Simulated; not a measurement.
LaGdBr₂O₂: single-point calculation (part 1 of 2)

The run: single-point calculation of LaGdBr₂O₂ (6 atoms in the cell). Method and program: DFT PBEsol+U, scalar-relativistic, plane waves, PAW, Ueff = 3 eV on Gd f, spin-polarised.

The structure derives from a Materials Project entry. Figures and captions count atoms from 1; the log counts them from 0 in places.

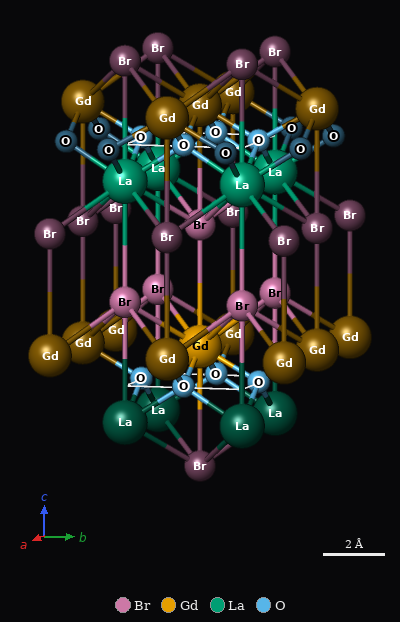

Figure 1. The structure as given in the input (ball-and-stick view of the cell of the calculation, seen slightly off an axis; neighbours outside the cell are drawn fainter). An atom can appear more than once, as a periodic image.

### Summary

```csv
quantity,value
outcome,converged
space group (tolerance 0.01 Å),P4mm (99)
electrons treated,55
free energy,−21996.3919 eV
Fermi energy,8.734 eV
gap on the k-point mesh,3.66 eV
net moment of the cell,7.00 μB
integrated absolute moment,7.08 μB
pressure,−4.61 GPa
largest force (length of the vector),0.551 eV/Å
hardware,"8 threads of Intel Xeon @ 2.50GHz (Skylake/Cascade Lake), 32 GiB of memory available, shared host"
wall time,7.7 s (CPU time 49 s)
peak memory,0.8 GiB
```

The electronic state found may not be the lowest one. DFT+U on an f shell has many self-consistent states, and spin–orbit coupling is left out here.

### Input
```yaml
crystal:
  lattice:
    - [4.0480398, 0.0, 0.0]
    - [0.0, 4.0480398, 0.0]
    - [0.0, 0.0, 8.07616566]
  atoms:
    - { symbol: Br, position: [0.5, 0.5, 0.649147] }
    - { symbol: Br, position: [0.0, 0.0, 0.347403] }
    - { symbol: Gd, position: [0.5, 0.5, 0.144518], spin: 7.0 }
    - { symbol: La, position: [0.0, 0.0, 0.848337] }
    - { symbol: O, position: [0.5, 0.0, 0.005298] }
    - { symbol: O, position: [0.0, 0.5, 0.005298] }
basis:
  ecutwfc: 420
kpoints:
  mp_grid: { grid: [4, 4, 2] }
hamiltonian:
  xc: pbesol
  hubbard: { sites: [{ species: Gd, l: f, u_eff: 3.0 }] }
scf:
  occupations: { method: gaussian, width: 0.1 }
  lower_state_search: "off"
output:
  forces: true
  stress: true
  eigenvalues: true
  populations: true
  hubbard: { sites: [{ species: Gd, l: f }] }
magnetization:
  spin_polarized: true
```

Launch command:
```bash
dft run input.yaml --threads 8 --pin off --max-ram 14336MiB --backend cpu --events-out ev --progress --plain --runs-dir out
```

### Log
```
Br: projections on atomic orbitals take those of the free atom [Ar 3d10] 4s2 4p5, of charge +0.00 (hamiltonian.pseudopotentials.projection_atoms); the dataset's partial waves leave at most 2.8e-6 of an orbital's norm unspanned inside its sphere
Gd: projections on atomic orbitals take those of the free atom [Kr 4d10] 4f7 5s2 5p6 5d1 6s2, of charge +0.00 (hamiltonian.pseudopotentials.projection_atoms); the dataset's partial waves leave at most 2.5e-4 of an orbital's norm unspanned inside its sphere
La: projections on atomic orbitals take those of the free atom [Kr 4d10] 4f0 5s2 5p6 5d1 6s2, of charge +0.00 (hamiltonian.pseudopotentials.projection_atoms); the dataset's partial waves leave at most 1.9e-5 of an orbital's norm unspanned inside its sphere
O: projections on atomic orbitals take those of the free atom [He] 2s2 2p4, of charge +0.00 (hamiltonian.pseudopotentials.projection_atoms); the dataset's partial waves leave at most 1.9e-8 of an orbital's norm unspanned inside its sphere
Engine: dft, x86_64-unknown-linux-gnu
Pseudopotentials: kind: paw
Pseudopotential: Br, paw, valence charge 7, recommended cutoff 420 eV (normal), Br.paw
Pseudopotential: Gd, paw, valence charge 18, recommended cutoff 420 eV (normal), Gd.paw
Pseudopotential: La, paw, valence charge 11, recommended cutoff 420 eV (normal), La.paw
Pseudopotential: O, paw, valence charge 6, recommended cutoff 420 eV (normal), O.paw
Functional definition: PBEsol
  exchange = pbesol_x
  correlation = pbesol_c
Crystal: 6 atoms, lattice volume = 132.341 Å³
Basis set: ecut = 420 eV, 2587 PW (Γ), exchange–correlation on 60×60×108 points (8 copies of the dense FFT grid, shifted against one another)
Bands: 38, of which v1, the nominal top of the filled ones, is band 28 counted from 1 (27 counted from 0)
Symmetry: 8 space group operations
Space group: P4mm (ITA 99), of the structure as read, at distance tolerance 5.1e-5 Å
Magnetic group: BNS 99.163 (UNI 823), of the structure as read, at distance tolerance 5.1e-5 Å
k-points: 12 of 32
Non-local potential: Br, projectors of the file, l = 0: 2, l = 1: 2, l = 2: 2
Non-local potential: Gd, projectors of the file, l = 0: 3, l = 1: 2, l = 2: 2, l = 3: 3
Non-local potential: La, projectors of the file, l = 0: 3, l = 1: 2, l = 2: 2, l = 3: 3
Non-local potential: O, projectors of the file, l = 0: 2, l = 1: 2, l = 2: 1
PAW form: soft (Blöchl's): semilocal exchange-correlation on the pseudo side does not see the compensation charge
PAW frozen core: Br, regenerated for the run's functional, and the local potential with it (the file was generated under x = pbe(κ = 0.804, μ = 0.2195149727645171), c = pbe(β = 0.06672455060314922))
PAW frozen core: Gd, regenerated for the run's functional, and the local potential with it (the file was generated under x = pbe(κ = 0.804, μ = 0.2195149727645171), c = pbe(β = 0.06672455060314922))
PAW frozen core: La, regenerated for the run's functional, and the local potential with it (the file was generated under x = pbe(κ = 0.804, μ = 0.2195149727645171), c = pbe(β = 0.06672455060314922))
PAW frozen core: O, regenerated for the run's functional, and the local potential with it (the file was generated under x = pbe(κ = 0.804, μ = 0.2195149727645171), c = pbe(β = 0.06672455060314922))
PAW one-centre angular grid: Br, 110 points (default); XC on 64 Gauss nodes
PAW one-centre angular grid: Gd, 590 points (default); XC on 64 Gauss nodes
PAW one-centre angular grid: La, 590 points (default); XC on 64 Gauss nodes
PAW one-centre angular grid: O, 110 points (default); XC on 64 Gauss nodes
Initial density: superposition of atomic densities (chi_scale 0.1, normalization cell, long waves kept (reshape's long-wave potential 0.07 eV rms))
Starting moments: Σ|m| = 7 μB on 1 of 6 sites
Initial wavefunctions: pseudopotential atomic-orbital guess
Functional: x = pbesol(κ = 0.804, μ = 0.12345679012345678), c = pbesol(β = 0.046)
SCF iter   1: F=—  HF=-22002.601327 eV  |F-HF|=—  |Δ(HF+E_count)|=         —  Δρ=4.09e-1 (↑1.47e-1 ↓4.09e-1)  dr2=6.19e2  dr2_m=2.55e1  M=0.409 μB ∫|m|=0.868 μB  β_m=0.30  ethr=3.10e-3  ⟨swp⟩=6.8  Hψ=3435  notcnv=0
preconditioner: auto → Kerker (q_TF=auto, 2.357 Å⁻¹)  [metal: Δε(μ)=0.027 eV  Ē_g=9.272 eV  σ=0.100 eV  W_gap=0.15  n_scr=38 (ndim 8)  ℏωp=22.4 eV  f_vac=0.000  D(μ)=5.18/eV (n_scr^D=38)]
spin=Collinear: Kerker preconditioning applied to the charge; magnetization (m = ρ↑ − ρ↓) channel mixes plain (no charge-response kernel on spin).
SCF iter   2: F=—  HF=-22120.317014 eV  |F-HF|=—  |Δ(HF+E_count)|=    1.18e2  Δρ=4.86e-1 (↑4.86e-1 ↓3.20e-1)  dr2=1.20e3  dr2_m=1.26e1  M=0.106 μB ∫|m|=0.332 μB  β_m=0.30  ethr=3.10e-3  ⟨swp⟩=8.3  Hψ=3648  notcnv=0  defer=68
SCF iter   3: F=—  HF=-22000.553697 eV  |F-HF|=—  |Δ(HF+E_count)|=    1.20e2  Δρ=2.37e-1 (↑4.26e-2 ↓2.37e-1)  dr2=5.59e1  dr2_m=2.08e1  M=6.475 μB ∫|m|=6.509 μB  β_m=1.00  ethr=3.10e-3  ⟨swp⟩=10.4  Hψ=4289  notcnv=0  defer=59
SCF iter   4: F=—  HF=-21989.559893 eV  |F-HF|=—  |Δ(HF+E_count)|=    1.10e1  Δρ=9.79e-2 (↑4.94e-2 ↓9.79e-2)  dr2=4.70e0  dr2_m=6.12e0  M=7.000 μB ∫|m|=7.238 μB  β_m=1.00  ethr=3.10e-3  ⟨swp⟩=7.3  Hψ=2950  notcnv=0  defer=88
SCF iter   5: F=—  HF=-21988.527989 eV  |F-HF|=—  |Δ(HF+E_count)|=    1.03e0  Δρ=2.27e-2 (↑1.21e-2 ↓2.27e-2)  dr2=1.80e0  dr2_m=6.90e-2  M=7.000 μB ∫|m|=7.137 μB  β_m=1.00  ethr=3.10e-3  ⟨swp⟩=5.0  Hψ=2318  notcnv=0  defer=104
SCF iter   6: F=—  HF=-21993.034239 eV  |F-HF|=—  |Δ(HF+E_count)|=    4.51e0  Δρ=1.28e-2 (↑1.28e-2 ↓1.24e-2)  dr2=1.26e0  dr2_m=2.60e-3  M=7.000 μB ∫|m|=7.030 μB  β_m=0.30  ethr=3.10e-3  ⟨swp⟩=5.8  Hψ=2358  notcnv=0  defer=94
Mixer restart at iter 6: flushing history
spin-set hold released at iteration 6 (site moments contracting): the magnetisation degrees of freedom join the quasi-Newton model from the next iteration; the mixer history was flushed
SCF iter   7: F=—  HF=-21994.643670 eV  |F-HF|=—  |Δ(HF+E_count)|=    1.61e0  Δρ=6.78e-3 (↑6.55e-3 ↓6.78e-3)  dr2=6.18e-1  dr2_m=3.78e-4  M=7.000 μB ∫|m|=7.073 μB  β_m=0.58  ethr=2.30e-3  ⟨swp⟩=5.8  Hψ=2451  notcnv=0  defer=78
SCF iter   8: F=—  HF=-21996.529352 eV  |F-HF|=—  |Δ(HF+E_count)|=    1.89e0  Δρ=8.53e-3 (↑6.53e-3 ↓8.53e-3)  dr2=3.29e-1  dr2_m=2.35e-3  M=7.000 μB ∫|m|=7.061 μB  β_m=0.51  ethr=1.12e-3  ⟨swp⟩=4.9  Hψ=2255  notcnv=0  defer=101
SCF iter   9: F=—  HF=-21996.416413 eV  |F-HF|=—  |Δ(HF+E_count)|=   1.13e-1  Δρ=2.63e-3 (↑1.67e-3 ↓2.63e-3)  dr2=1.01e-1  dr2_m=2.71e-3  M=7.000 μB ∫|m|=7.072 μB  β_m=0.76  ethr=5.97e-4  ⟨swp⟩=4.3  Hψ=2035  notcnv=0  defer=102
SCF iter  10: F=—  HF=-21996.406296 eV  |F-HF|=—  |Δ(HF+E_count)|=   1.01e-2  Δρ=1.15e-3 (↑1.15e-3 ↓1.04e-3)  dr2=5.50e-2  dr2_m=1.04e-4  M=7.000 μB ∫|m|=7.073 μB  β_m=0.88  ethr=1.84e-4  ⟨swp⟩=3.2  Hψ=1471  notcnv=0  defer=95
SCF iter  11: F=—  HF=-21996.395070 eV  |F-HF|=—  |Δ(HF+E_count)|=   1.12e-2  Δρ=1.44e-3 (↑1.32e-3 ↓1.44e-3)  dr2=1.58e-2  dr2_m=6.07e-4  M=7.000 μB ∫|m|=7.072 μB  β_m=0.80  ethr=9.99e-5  ⟨swp⟩=3.8  Hψ=1467  notcnv=0  defer=93
SCF iter  12: F=—  HF=-21996.392232 eV  |F-HF|=—  |Δ(HF+E_count)|=   2.84e-3  Δρ=6.25e-4 (↑4.34e-4 ↓6.25e-4)  dr2=2.20e-3  dr2_m=1.38e-4  M=7.000 μB ∫|m|=7.074 μB  β_m=0.90  ethr=2.87e-5  ⟨swp⟩=2.8  Hψ=1383  notcnv=0  defer=90
SCF iter  13: F=—  HF=-21996.391878 eV  |F-HF|=—  |Δ(HF+E_count)|=   3.54e-4  Δρ=8.87e-5 (↑8.87e-5 ↓8.26e-5)  dr2=5.59e-5  dr2_m=1.20e-6  M=7.000 μB ∫|m|=7.075 μB  β_m=0.95  ethr=4.00e-6  ⟨swp⟩=2.1  Hψ=1601  notcnv=0  defer=89
SCF iter  14: F=—  HF=-21996.391879 eV  |F-HF|=—  |Δ(HF+E_count)|=   1.83e-7  Δρ=2.99e-5 (↑2.96e-5 ↓2.99e-5)  dr2=1.13e-5  dr2_m=2.74e-8  M=7.000 μB ∫|m|=7.075 μB  β_m=0.97  ethr=1.02e-7  ⟨swp⟩=2.6  Hψ=1527  notcnv=0  defer=87
SCF iter  15: F=—  HF=-21996.391879 eV  |F-HF|=—  |Δ(HF+E_count)|=   8.21e-8  Δρ=1.22e-5 (↑1.17e-5 ↓1.22e-5)  dr2=3.45e-6  dr2_m=5.32e-9  M=7.000 μB ∫|m|=7.075 μB  β_m=0.99  ethr=2.06e-8  ⟨swp⟩=2.5  Hψ=1356  notcnv=0  defer=87
SCF iter  16: F=—  HF=-21996.391878 eV  |F-HF|=—  |Δ(HF+E_count)|=   1.75e-7  Δρ=4.33e-6 (↑4.12e-6 ↓4.33e-6)  dr2=9.60e-7  dr2_m=7.49e-10  M=7.000 μB ∫|m|=7.075 μB  β_m=0.99  ethr=6.27e-9  ⟨swp⟩=2.6  Hψ=1328  notcnv=0  defer=87
SCF iter  17: F=—  HF=-21996.391878 eV  |F-HF|=—  |Δ(HF+E_count)|=   2.06e-7  Δρ=2.65e-6 (↑2.65e-6 ↓2.51e-6)  dr2=2.61e-7  dr2_m=8.43e-10  M=7.000 μB ∫|m|=7.075 μB  β_m=1.00  ethr=1.75e-9  ⟨swp⟩=2.0  Hψ=1469  notcnv=0  defer=87
iter 18 met the thresholds in force, and the SCF goes on: an eigenvalue changes by 0.70 meV, over its tolerance of 0.50 meV (output.eigenvalues, Limitations)
SCF iter  18: F=-21996.391878 eV  HF=-21996.391878 eV  |F-HF|=5.73e-8  |Δ(HF+E_count)|=   5.82e-8  Δρ=3.04e-6 (↑3.04e-6 ↓2.84e-6)  dr2=6.54e-8  dr2_m=3.13e-10  M=7.000 μB ∫|m|=7.075 μB  β_m=0.93  ethr=1.82e-10  ⟨swp⟩=16.3  Hψ=6222  notcnv=0
iter 19 met the thresholds in force, and the SCF goes on: an eigenvalue changes by 0.21 meV, over its tolerance of 0.07 meV (output.eigenvalues, Limitations)
SCF iter  19: F=-21996.391878 eV  HF=-21996.391878 eV  |F-HF|=8.76e-9  |Δ(HF+E_count)|=   1.11e-8  Δρ=9.69e-7 (↑9.69e-7 ↓8.35e-7)  dr2=6.45e-9  dr2_m=6.11e-11  M=7.000 μB ∫|m|=7.075 μB  β_m=1.00  ethr=1.19e-10  ⟨swp⟩=2.7  Hψ=2975  notcnv=0
Mixer restart at iter 19: flushing history
SCF iter  20: F=-21996.391878 eV  HF=-21996.391878 eV  |F-HF|=4.80e-8  |Δ(HF+E_count)|=   1.03e-8  Δρ=2.47e-6 (↑2.47e-6 ↓2.34e-6)  dr2=4.10e-8  dr2_m=8.01e-11  M=7.000 μB ∫|m|=7.075 μB  ethr=1.17e-11  ⟨swp⟩=2.6  Hψ=2979  notcnv=0
SCF 1 converged in 20 iterations: F = -21996.391878 eV  dr2 = 4.10e-8
  greatest PAW one-centre occupation: 0.998 electrons in one spin orbital (limit 2), on the Gd atom at site 2 (counted from 0), in its partial waves of l = 0
```
